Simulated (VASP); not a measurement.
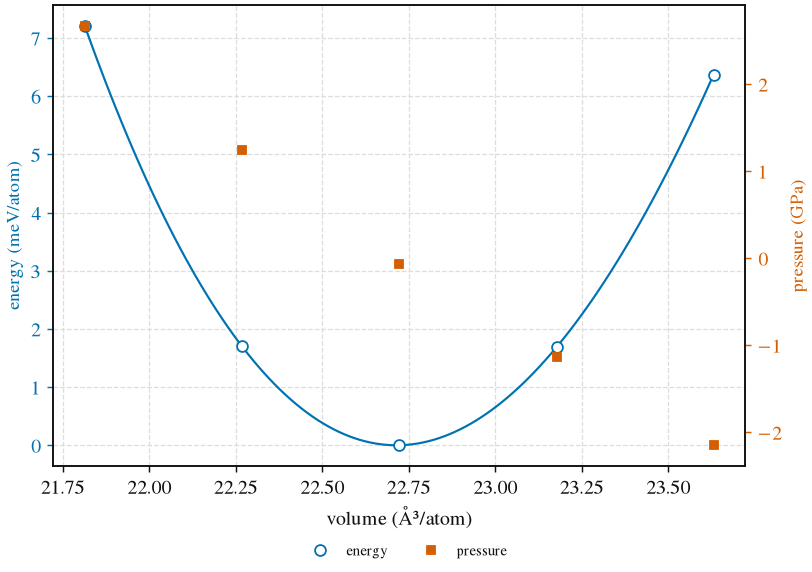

The figure shows the energy and pressure against volume for GaCuSe₂, space group I-42d (No. 122).

The given structure:
```
Se Ga Cu
1.0
    -2.84062    2.84062    5.63213
     2.84062   -2.84062    5.63213
     2.84062    2.84062   -5.63213
Se Ga Cu
4 2 2
Direct
  0.11905 0.62500 0.99405
  0.87500 0.88095 0.50595
  0.63095 0.12500 0.00595
  0.37500 0.36905 0.49405
  0.25000 0.75000 0.50000
  0.50000 0.50000 0.00000
  0.75000 0.25000 0.50000
  0.00000 0.00000 0.00000
```

Computed with VASP 6.6.1: plane-wave DFT, no spin polarisation; energies at scaled volumes of the given cell, shape and fractions fixed, counted from the fit's minimum, third-order Birch-Murnaghan fit. Level: PBE.

- k mesh: 6×6×6
- occupations: Gaussian
- smearing width: 0.02 eV
- potentials: VASP PAW PBE potentials, recommended
- wave cutoff: 520 eV

What equilibrium volume and bulk modulus follow from the curve?

Answer. A third-order Birch–Murnaghan fit gives V0 = 22.71 Å³/atom, B0 = 59.7 GPa and B′ = 4.9.

How does the pressure vary with volume?

Answer. It falls from 2.67 GPa at volume 21.81 Å³/atom to −2.15 GPa at 23.63 Å³/atom, and changes sign near 22.70 Å³/atom.

Caveats: shape and atomic fractions are frozen while scaling, which makes layered, chain and framework solids too stiff.

Run times: 6 timed runs behind this (PBE equation of state; inputs of 8 atoms) took 83 s to 7.3 min of wall time each (median 88 s), on 4 MPI ranks of Intel Xeon 6975P-C (Granite Rapids). Launch command: `mpirun -np 4 vasp_std > vasp.out`. The hosts were shared, so the times are rough.
